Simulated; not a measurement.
# Geometry relaxation, with input and output: CoSn₂ (part 1 of 3)

- system: CoSn₂ (6 atoms in the cell)
- method: DFT r2SCAN, scalar-relativistic, plane waves, PAW, spin-polarised

The structure derives from an entry of the Crystallography Open Database. It belongs to a series of runs on one base structure; here: structure reported for this formula (I4/mcm, No. 140). Figures and captions count atoms from 1; the log counts them from 0 in places.

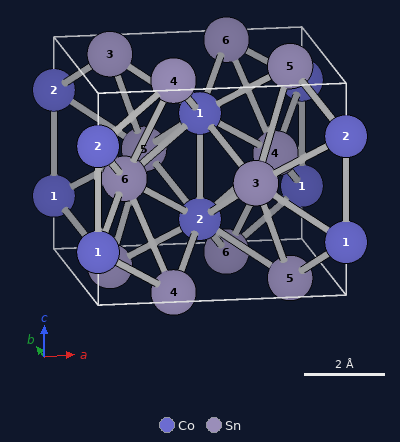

**Figure 1.** The input geometry (ball-and-stick view of the cell 2 times as large as that of the calculation, set on its symmetry axes, seen slightly off an axis; atoms are numbered from 1 in the order of the input). An atom can appear more than once, as a periodic image.

## Input file
```yaml
crystal:
  lattice:
    - [-3.1560904815, 3.1560904815, 2.7252356814]
    - [3.1560904815, -3.1560904815, 2.7252356814]
    - [3.1560904815, 3.1560904815, -2.7252356814]
  atoms:
    - { symbol: Co, position: [0.25, 0.25, 0.0], spin: 0.42 }
    - { symbol: Co, position: [0.75, 0.75, 0.0], spin: 0.42 }
    - { symbol: Sn, position: [0.6660702409, 0.1660702409, 0.8321404817] }
    - { symbol: Sn, position: [0.1660702409, 0.3339297591, 0.5] }
    - { symbol: Sn, position: [0.3339297591, 0.8339297591, 0.1678595183] }
    - { symbol: Sn, position: [0.8339297591, 0.6660702409, 0.5] }
basis:
  ecutwfc: 500
kpoints:
  mp_grid: { grid: [10, 10, 10] }
hamiltonian:
  xc: r2scan
scf:
  occupations: { method: gaussian, width: 0.1 }
output:
  forces: true
  stress: true
  eigenvalues: true
  populations: true
  write_density: true
  write_potential: true
  elf: true
  volumetric_format: npy
magnetization:
  spin_polarized: true
relax:
  adjacent_minimum: "off"
  f_tol: 0.01
  max_steps: 80
  cell: { stress_tol: 0.05 }
```

Hardware: 1 thread of Arm Neoverse V1, 24 GiB of memory available, shared host.

Run as:
```bash
dft run input.yaml --threads 1 --pin off --max-ram 3072MiB --backend cpu --events-out ev --progress --plain --runs-dir out
```

## What the program printed
```
Engine: dft, aarch64-unknown-linux-gnu
Pseudopotentials: kind: paw
Pseudopotential: Co, paw, valence charge 17, recommended cutoff 500 eV (meta_gga), Co.paw
Pseudopotential: Sn, paw, valence charge 14, recommended cutoff 500 eV (meta_gga), Sn.paw
Functional definition: r2SCAN
  parameter k0 = 0.174
  parameter k1 = 0.065
  parameter a1 = 4.9479
  exchange = r2scan_x(k0 = k0, k1 = k1, a1 = a1)
  correlation = r2scan_c
Crystal: 6 atoms, lattice volume = 108.583 Å³
Basis set: ecut = 500 eV, 2757 PW (Γ), exchange–correlation on 160×160×160 points (64 copies of the dense FFT grid, shifted against one another)
Bands: 55, of which v1, the nominal top of the filled ones, is band 45 counted from 1 (44 counted from 0)
Symmetry: 16 space group operations
Space group: I4/mcm (ITA 140), of the structure as read, at distance tolerance 4.8e-5 Å
Magnetic group: BNS 140.541 (UNI 1201), of the structure as read, at distance tolerance 4.8e-5 Å
k-points: 102 of 1000
Non-local potential: Co, projectors of the file, l = 0: 3, l = 1: 2, l = 2: 3, l = 3: 1
Non-local potential: Sn, projectors of the file, l = 0: 2, l = 1: 2, l = 2: 2, l = 3: 2
PAW form: soft (Blöchl's): semilocal exchange-correlation on the pseudo side does not see the compensation charge
PAW frozen core: Co, regenerated for the run's functional (the file was generated under x = pbe(κ = 0.804, μ = 0.2195149727645171), c = pbe(β = 0.06672455060314922))
PAW frozen core: Sn, regenerated for the run's functional (the file was generated under x = pbe(κ = 0.804, μ = 0.2195149727645171), c = pbe(β = 0.06672455060314922))
PAW one-centre angular grid: Co, 590 points (default); XC on 160 Gauss nodes
PAW one-centre angular grid: Sn, 590 points (default); XC on 249 of its mesh's 2787 points in the sphere
Initial density: superposition of atomic densities (chi_scale 0.1, normalization cell)
Starting moments: Σ|m| = 0.84 μB on 2 of 6 sites
Initial wavefunctions: pseudopotential atomic-orbital guess
Functional: x = r2scan, c = r2scan; τ floored in thin density (d = 2e-4 eV/Å³)
SCF iter   1: F=—  HF=-34412.569346 eV  |F-HF|=—  |Δ(HF+E_count)|=         —  Δρ=2.13e-2 (↑2.09e-2 ↓2.13e-2)  dr2=3.70e0  dr2_τ=1.62e-2  dr2_m=8.29e-3  M=0.601 μB ∫|m|=0.894 μB  β_m=1.00  ethr=3.10e-3  ⟨swp⟩=7.3  Hψ=43829  notcnv=0  defer=46
Mixer restart at iter 1: flushing history
preconditioner: auto → Kerker (q_TF=auto, 2.644 Å⁻¹)  [metal: Δε(μ)=0.003 eV  Ē_g=16.723 eV  σ=0.100 eV  W_gap=0.02  n_scr=34 (ndim 8)  ℏωp=30.7 eV  f_vac=0.000  D(μ)=3.44/eV (n_scr^D=18)]
spin=Collinear: Kerker preconditioning applied to the charge; magnetization (m = ρ↑ − ρ↓) channel mixes plain (no charge-response kernel on spin).
SCF iter   2: F=—  HF=-34414.753959 eV  |F-HF|=—  |Δ(HF+E_count)|=    2.18e0  Δρ=1.95e-2 (↑1.82e-2 ↓1.95e-2)  dr2=3.29e0  dr2_τ=2.84e-3  dr2_m=8.90e-4  M=0.548 μB ∫|m|=0.888 μB  β_m=0.30  ethr=3.10e-3  ⟨swp⟩=2.0  Hψ=14381  notcnv=0  defer=655  κ⁻¹=1.0e0(r=1)
SCF iter   3: F=—  HF=-34417.108558 eV  |F-HF|=—  |Δ(HF+E_count)|=    2.35e0  Δρ=1.32e-2 (↑1.32e-2 ↓1.14e-2)  dr2=1.18e0  dr2_τ=2.36e-3  dr2_m=3.86e-2  M=0.383 μB ∫|m|=0.879 μB  β_m=0.30  ethr=3.10e-3  ⟨swp⟩=3.5  Hψ=23351  notcnv=0  defer=655  κ⁻¹=4.0e-2(r=2)
SCF iter   4: F=—  HF=-34415.536779 eV  |F-HF|=—  |Δ(HF+E_count)|=    1.57e0  Δρ=1.45e-2 (↑1.45e-2 ↓1.03e-2)  dr2=3.53e-1  dr2_τ=1.13e-2  dr2_m=4.51e-2  M=0.330 μB ∫|m|=0.848 μB  β_m=0.70  ethr=1.31e-3  ⟨swp⟩=2.7  Hψ=16816  notcnv=0  defer=641  κ⁻¹=2.3e-2(r=3)
SCF iter   5: F=—  HF=-34416.788058 eV  |F-HF|=—  |Δ(HF+E_count)|=    1.25e0  Δρ=9.62e-3 (↑9.62e-3 ↓6.29e-3)  dr2=1.86e-1  dr2_τ=9.01e-4  dr2_m=3.24e-3  M=0.396 μB ∫|m|=0.728 μB  β_m=1.00  ethr=3.93e-4  ⟨swp⟩=2.7  Hψ=22975  notcnv=0  defer=630  κ⁻¹=7.1e-3(r=4)
SCF iter   6: F=—  HF=-34416.957866 eV  |F-HF|=—  |Δ(HF+E_count)|=         —  Δρ=8.84e-3 (↑8.84e-3 ↓2.92e-3)  dr2=9.83e-2  dr2_τ=4.74e-4  dr2_m=1.06e-2  M=0.355 μB ∫|m|=0.625 μB  β_m=1.00  ethr=2.07e-4  ⟨swp⟩=2.0  Hψ=15349  notcnv=0  defer=633
Mixer restart at iter 6: flushing history
SCF iter   7: F=—  HF=-34416.962882 eV  |F-HF|=—  |Δ(HF+E_count)|=   5.02e-3  Δρ=5.59e-3 (↑5.59e-3 ↓2.57e-3)  dr2=5.36e-2  dr2_τ=7.44e-4  dr2_m=2.84e-3  M=0.324 μB ∫|m|=0.563 μB  β_m=1.00  ethr=1.09e-4  ⟨swp⟩=1.6  Hψ=12233  notcnv=0  defer=629  κ⁻¹=1.0e0(r=1)
SCF iter   8: F=—  HF=-34416.959300 eV  |F-HF|=—  |Δ(HF+E_count)|=   3.58e-3  Δρ=1.18e-3 (↑1.18e-3 ↓1.13e-3)  dr2=4.10e-3  dr2_τ=4.04e-5  dr2_m=6.18e-5  M=0.253 μB ∫|m|=0.427 μB  β_m=1.00  ethr=5.96e-5  ⟨swp⟩=2.1  Hψ=18962  notcnv=0  defer=629  κ⁻¹=2.4e-2(r=2)
SCF iter   9: F=—  HF=-34416.959661 eV  |F-HF|=—  |Δ(HF+E_count)|=   3.61e-4  Δρ=1.35e-3 (↑8.95e-4 ↓1.35e-3)  dr2=2.00e-3  dr2_τ=5.32e-5  dr2_m=1.87e-4  M=0.231 μB ∫|m|=0.388 μB  β_m=1.00  ethr=4.56e-6  ⟨swp⟩=2.0  Hψ=15271  notcnv=0  defer=629  κ⁻¹=5.6e-3(r=3)
SCF iter  10: F=—  HF=-34416.961616 eV  |F-HF|=—  |Δ(HF+E_count)|=   1.95e-3  Δρ=1.19e-3 (↑6.54e-4 ↓1.19e-3)  dr2=1.52e-3  dr2_τ=2.94e-5  dr2_m=3.44e-4  M=0.221 μB ∫|m|=0.373 μB  β_m=1.00  ethr=2.23e-6  ⟨swp⟩=2.0  Hψ=16906  notcnv=0  defer=629  κ⁻¹=5.5e-4(r=4)
SCF iter  11: F=—  HF=-34416.963553 eV  |F-HF|=—  |Δ(HF+E_count)|=   1.94e-3  Δρ=4.74e-4 (↑4.74e-4 ↓3.32e-4)  dr2=5.39e-4  dr2_τ=1.15e-6  dr2_m=1.02e-4  M=0.173 μB ∫|m|=0.291 μB  β_m=1.00  ethr=1.69e-6  ⟨swp⟩=2.0  Hψ=20673  notcnv=0  defer=629  κ⁻¹=1.2e-4(r=5)
SCF iter  12: F=—  HF=-34416.964596 eV  |F-HF|=—  |Δ(HF+E_count)|=   1.04e-3  Δρ=2.20e-4 (↑2.02e-4 ↓2.20e-4)  dr2=5.25e-5  dr2_τ=5.09e-7  dr2_m=3.32e-5  M=0.126 μB ∫|m|=0.210 μB  β_m=1.00  ethr=5.99e-7  ⟨swp⟩=2.1  Hψ=21046  notcnv=0  defer=627  κ⁻¹=2.1e-5(r=6)
SCF iter  13: F=—  HF=-34416.964922 eV  |F-HF|=—  |Δ(HF+E_count)|=   3.26e-4  Δρ=3.53e-4 (↑3.53e-4 ↓1.48e-4)  dr2=3.42e-5  dr2_τ=7.43e-7  dr2_m=5.79e-5  M=0.109 μB ∫|m|=0.183 μB  β_m=1.00  ethr=5.84e-8  ⟨swp⟩=2.4  Hψ=20849  notcnv=0  defer=627  κ⁻¹=1.1e-5(r=7)
SCF iter  14: F=—  HF=-34416.965108 eV  |F-HF|=—  |Δ(HF+E_count)|=   1.85e-4  Δρ=2.79e-4 (↑2.79e-4 ↓1.82e-4)  dr2=1.18e-5  dr2_τ=3.78e-7  dr2_m=5.13e-5  M=0.097 μB ∫|m|=0.163 μB  β_m=1.00  ethr=3.80e-8  ⟨swp⟩=2.2  Hψ=20473  notcnv=0  defer=627  κ⁻¹=1.0e-5(r=8)
SCF iter  15: F=—  HF=-34416.965336 eV  |F-HF|=—  |Δ(HF+E_count)|=   2.28e-4  Δρ=1.74e-4 (↑1.74e-4 ↓1.32e-4)  dr2=2.12e-6  dr2_τ=1.23e-7  dr2_m=2.28e-5  M=0.074 μB ∫|m|=0.124 μB  β_m=1.00  ethr=1.31e-8  ⟨swp⟩=3.0  Hψ=22406  notcnv=0  defer=627  κ⁻¹=6.1e-6(r=8)
SCF iter  16: F=—  HF=-34416.965529 eV  |F-HF|=—  |Δ(HF+E_count)|=   1.93e-4  Δρ=8.92e-5 (↑7.69e-5 ↓8.92e-5)  dr2=4.52e-7  dr2_τ=2.70e-8  dr2_m=6.74e-6  M=0.046 μB ∫|m|=0.078 μB  β_m=1.00  ethr=2.36e-9  ⟨swp⟩=3.6  Hψ=29790  notcnv=0  defer=627  κ⁻¹=3.2e-5(r=8)
SCF iter  17: F=—  HF=-34416.965554 eV  |F-HF|=—  |Δ(HF+E_count)|=   2.58e-5  Δρ=8.09e-5 (↑7.34e-5 ↓8.09e-5)  dr2=3.75e-7  dr2_τ=2.46e-8  dr2_m=5.78e-6  M=0.042 μB ∫|m|=0.071 μB  β_m=1.00  ethr=5.02e-10  ⟨swp⟩=3.0  Hψ=22195  notcnv=0  defer=627  κ⁻¹=7.5e-6(r=8)
SCF iter  18: F=—  HF=-34416.965591 eV  |F-HF|=—  |Δ(HF+E_count)|=   3.67e-5  Δρ=7.97e-5 (↑5.22e-5 ↓7.97e-5)  dr2=1.02e-6  dr2_τ=1.92e-8  dr2_m=4.18e-6  M=0.035 μB ∫|m|=0.059 μB  β_m=1.00  ethr=4.17e-10  ⟨swp⟩=3.3  Hψ=23086  notcnv=0  defer=627  κ⁻¹=2.1e-5(r=8)
SCF iter  19: F=—  HF=-34416.965667 eV  |F-HF|=—  |Δ(HF+E_count)|=   7.61e-5  Δρ=4.23e-5 (↑1.07e-5 ↓4.23e-5)  dr2=1.53e-6  dr2_τ=7.58e-9  dr2_m=5.18e-7  M=0.011 μB ∫|m|=0.018 μB  β_m=1.00  ethr=4.17e-10  ⟨swp⟩=4.2  Hψ=31588  notcnv=0  defer=627  κ⁻¹=1.7e-5(r=8)
SCF iter  20: F=—  HF=-34416.965668 eV  |F-HF|=—  |Δ(HF+E_count)|=   2.58e-7  Δρ=2.01e-5 (↑2.01e-5 ↓1.36e-5)  dr2=3.21e-8  dr2_τ=2.52e-9  dr2_m=2.69e-7  M=0.010 μB ∫|m|=0.017 μB  β_m=1.00  ethr=4.17e-10  ⟨swp⟩=2.1  Hψ=20677  notcnv=0  defer=627  κ⁻¹=4.4e-5(r=8)
SCF iter  21: F=—  HF=-34416.965673 eV  |F-HF|=—  |Δ(HF+E_count)|=   5.72e-6  Δρ=8.44e-6 (↑8.38e-6 ↓8.44e-6)  dr2=2.05e-8  dr2_τ=4.38e-10  dr2_m=6.36e-8  M=0.005 μB ∫|m|=0.008 μB  β_m=1.00  ethr=3.57e-11  ⟨swp⟩=4.1  Hψ=31090  notcnv=0  defer=627  κ⁻¹=2.8e-4(r=8)
SCF iter  22: F=—  HF=-34416.965674 eV  |F-HF|=—  |Δ(HF+E_count)|=   9.69e-7  Δρ=5.23e-6 (↑5.03e-6 ↓5.23e-6)  dr2=1.20e-8  dr2_τ=1.42e-10  dr2_m=2.26e-8  M=0.003 μB ∫|m|=0.005 μB  β_m=1.00  ethr=2.28e-11  ⟨swp⟩=3.3  Hψ=23158  notcnv=0  defer=627  κ⁻¹=5.6e-5(r=8)
SCF iter  23: F=—  HF=-34416.965675 eV  |F-HF|=—  |Δ(HF+E_count)|=   3.81e-7  Δρ=4.48e-6 (↑4.48e-6 ↓1.65e-6)  dr2=1.38e-8  dr2_τ=7.00e-11  dr2_m=7.01e-9  M=0.002 μB ∫|m|=0.003 μB  β_m=1.00  ethr=1.33e-11  ⟨swp⟩=3.3  Hψ=23017  notcnv=0  defer=627  κ⁻¹=1.2e-5(r=8)
SCF iter  24: F=—  HF=-34416.965675 eV  |F-HF|=—  |Δ(HF+E_count)|=   1.81e-7  Δρ=1.79e-6 (↑1.79e-6 ↓1.23e-6)  dr2=3.27e-9  dr2_τ=4.63e-11  dr2_m=1.30e-9  M=0.001 μB ∫|m|=0.001 μB  β_m=1.00  ethr=1.33e-11  ⟨swp⟩=3.2  Hψ=22850  notcnv=0  defer=627  κ⁻¹=3.3e-5(r=8)
SCF iter  25: F=—  HF=-34416.965675 eV  |F-HF|=—  |Δ(HF+E_count)|=   2.40e-8  Δρ=1.45e-6 (↑1.45e-6 ↓1.21e-6)  dr2=5.96e-9  dr2_τ=1.13e-11  dr2_m=1.63e-11  M=-0.000 μB ∫|m|=0.000 μB  β_m=1.00  ethr=3.63e-12  ⟨swp⟩=3.4  Hψ=24022  notcnv=0  defer=627  κ⁻¹=2.4e-5(r=8)
SCF iter  26: F=-34416.965675 eV  HF=-34416.965675 eV  |F-HF|=4.19e-9  |Δ(HF+E_count)|=   5.73e-9  Δρ=1.05e-6 (↑1.05e-6 ↓1.05e-6)  dr2=4.68e-9  dr2_τ=9.21e-12  dr2_m=2.78e-13  M=0.000 μB ∫|m|=0.000 μB  ethr=3.63e-12  ⟨swp⟩=12.5  Hψ=73387  notcnv=0
WARN: the starting moments were not kept: the SCF closed with an absolute magnetisation of 2.7e-5 μB, where they sum to 0.84 μB in size (2 sites). That is at most 0.1 of that sum. Measured as dr2_m measures the in/out step, that magnetisation stands 6.4e-10 eV from none, at or under the dr2_threshold of 1.0e-7 eV: it is no larger than a step whose dr2_m would equal this threshold. The system may hold no moment; this SCF shows only that its start led to no more than that. To try another start: raise the starting moments (crystal.atoms[].spin, magnetization.per_species, magnetization.initial_magnetization, or on a non-collinear deck that types none of these the spinor_matrix: blocks that start its atoms; where the total moment is fixed, keep their sum and leave initial_magnetization as it is; typed ones take the place of any that the run laid by itself, positive ones on a crystal's lanthanoids without a Hubbard term where scf.initial_density.shell_occupations: [] is typed) or, if the notice of its spin-set hold's release reads "site moments contracting" or "site moments show no strong build", lengthen the hold (scf.mixing.spin_hold: { on: { confirm: 4 } }). Each may lead to a state that holds a moment. A second SCF, from the converged charge density, with the starting moments and any scf.initial_density.shell_occupations laid on it anew, would have followed, and was not run: the deck does not ask for one (magnetization.retry_lost_moments is false, the default). To let it run, set magnetization.retry_lost_moments: true and run the deck again, where that key's refused combinations let it; where memory then withholds it, that run's warning says so.
SCF 1 converged in 26 iterations: F = -34416.965675 eV  dr2 = 4.68e-9
  greatest PAW one-centre occupation: 1.003 electrons in one spin orbital (limit 2), on the Co atom at site 1 (counted from 0), in its partial waves of l = 1
relax step   1: F+E_penalty+E_count = -34416.96567481 eV  Δ(F+E_penalty+E_count) = +0.000e0 eV  max|allowed force component| = 4.657e-2 eV/Å  Δτ_max = 0.0000 Å  P = -0.566 GPa  Ω = 108.583 Å³  (26 SCF iters, dr2 threshold 1.00e-7 eV, accepted)
Crystal: 6 atoms, lattice volume = 107.906 Å³
Initial density: handed on by an earlier stage of this run
Starting moments: Σ|m| = 0.84 μB on 2 of 6 sites; this step starts from the density that it was given
Initial wavefunctions: those handed on with the density
iter 1 solved again at ethr=2.79e-6 eV; its pass at ethr=3.10e-3 eV (dr2=2.51e-3 eV) is discarded
```

Run time: the r2SCAN cell relaxation behind this (6 atoms in its input) took 22 min (wall time) on one thread of Arm Neoverse V1. The machine was shared, so the time is rough. The program was a development build.
